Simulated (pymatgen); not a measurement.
# Two forms of MgV₂O₅ told apart by their powder lines

MgV₂O₅ is shown here in two structures: orthorhombic Cmcm with a = 3.725 Å, b = 10.195 Å and c = 11.210 Å, and orthorhombic Pmmn with a = 3.431 Å, b = 11.602 Å and c = 4.901 Å; both cells were computed by DFT. Both are simulations from the crystal structure: Cu Kα₁ radiation (1.5406 Å), from 5° to 45°, kinematic theory, B factors of 1.2 to 1.6 Å². Lines under 1 % of the strongest are left out.

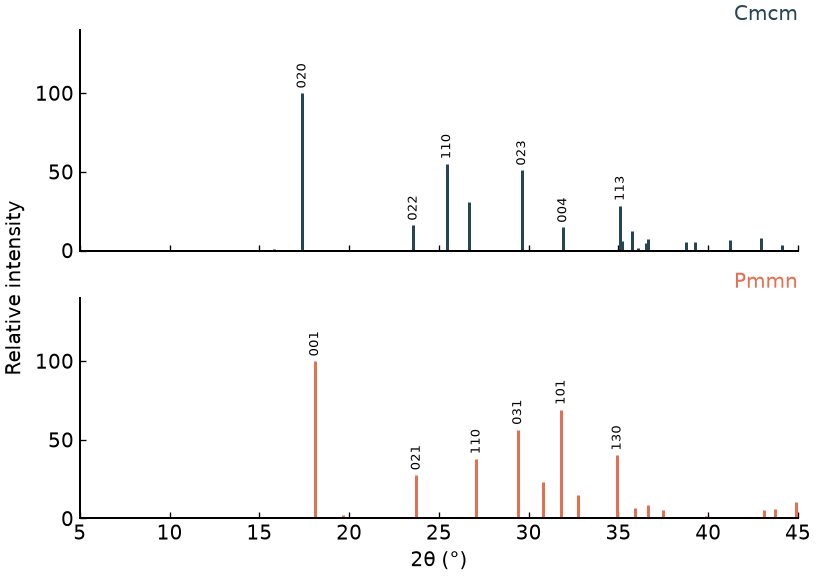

A line at 17.38° (100 %) points to Cmcm: Pmmn has none within 0.6° of it. A line at 18.08° (100 %) points to Pmmn: Cmcm has none within 0.6° of it. The Cmcm form takes 13.3 Å³ an atom, the Pmmn form 12.2 Å³. The simulation doesn't tell which of the two is stable.

What the underlying runs cost (pymatgen, X-ray powder pattern, MgV2O5): 2 runs, 1.1 s each, on 1 thread of Arm Neoverse V2, shared host.
